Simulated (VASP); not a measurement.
# RbOsCl3: pressure against volume, fitted and tested on a withheld row

System: RbOsCl3, 1 Os, 1 Rb and 3 Cl in the cell, space group Pm-3m. It takes the structure of a Materials Project entry for RbPdCl3 (space group 221 there), with some of its atoms replaced by other elements, volume scaled by an estimate. From the study “RbOsCl3 with RPBE: from relaxation to properties”.

Method: RPBE, no spin polarisation; plane waves and PAW (Os, Rb_sv, Cl); invented cell (VASP 6.6.1). Settings shared by all rows: PAW datasets (Os, Rb_sv, Cl), PAW release PBE 64, 5×5×5 k-mesh, ENCUT 400 eV, ISMEAR -1, SIGMA 0.05 eV. The other levels ran on the cell relaxed with RPBE, and without spin-orbit coupling unless named. Spin-orbit coupling is left out, and with elements this heavy it would split and shift bands near the edges, and it can change the kind of a small gap. The k-sampling is coarse for a metal, so the Fermi level, pressures and the shape of the cell carry errors. Magnetism was not tested. All values are for a static lattice at zero temperature.

Each row is one run; the cell is scaled evenly and the fractional positions agree within 0.0002.

Results; the value marked ? is withheld:

| volume (Å³/atom) | pressure (GPa) |
| --- | --- |
| 23.508 | 3.313 |
| 24.008 | ? |
| 24.508 | 0.977 |
| 25.008 | 0.005 |
| 25.509 | -0.854 |
| 26.009 | -1.616 |
| 26.509 | -2.289 |

**Question.** What pressure should the row at volume = 24.008 Å³/atom hold? Fit a suitable law to the other rows.

**Law.** The bulk modulus is B = −dP/d ln V, and it changes with volume, so the pressure is fitted as a parabola in u = ln(V/25.008). In symbols, P = c0 + c1 u + c2 u², with pressure in GPa.

**Fit.** Least squares on 6 rows gives c0 = 0.0068219, c1 = -46.1251 and c2 = 117.529.

```
volume (Å³/atom)          u  computed      fit  computed − fit
          23.508  -0.061855     3.313   3.3096          0.0034
          24.508  -0.020196     0.977   0.9863         -0.0093
          25.008          0     0.005   0.0068         -0.0018
          25.509   0.019836    -0.854  -0.8619          0.0079
          26.009   0.039247    -1.616  -1.6224          0.0064
          26.509   0.058289    -2.289  -2.2824         -0.0066
```

At V = 25.008, where u = 0, the slope gives B = −dP/d ln V = 46.1 GPa. The fit crosses zero pressure at u = 1.5e-4, V = 25.01 Å³/atom.

**Prediction.** At volume = 24.008 Å³/atom, u = -0.040809, so the law predicts 2.0849 GPa. The computed value is 2.073 GPa, 0.0119 below the prediction (0.6 % of it). The row lies between fitted rows, so this is an interpolation. The miss is 1.8 times the rms residual of the fit, 0.0064.

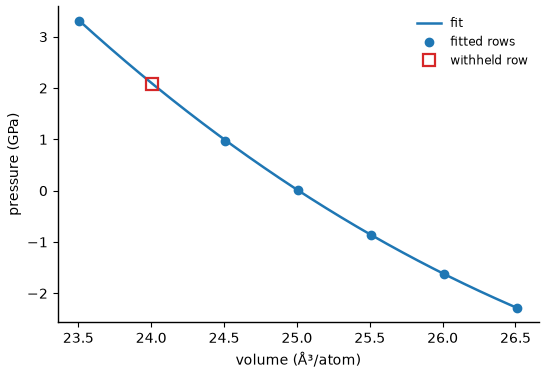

The rows, the fitted law and the withheld row.

Wall times in the study that this comes from, which may hold more runs than are used here (VASP, SCF, RPBE, RbOsCl3, 5 atoms, k-mesh 5×5×5, cutoff 400 eV): 6 runs, 8.4 to 14 s each, on 2 MPI ranks of Intel Xeon Platinum 8488C (Sapphire Rapids), shared host.

[Lines on the potential files, build, host, timing and source positions are cut from VASP's logs without a mark.]

[Logs are printed without paths, hosts, clocks, repeated set-up lines and the standing remarks that a program may print on its own settings, such as how far it seeks lower states.]

[Hosts, paths, dates, database ids (printed as entryN), source tags and the programs' standing remarks are cut or masked in the printed files.]

[A measured line is paired with the nearest computed mode of its activity, which favours agreement.]

[In band tables of VASP the shares of atoms and orbitals are scaled to a sum of 1 inside the atoms' spheres.]
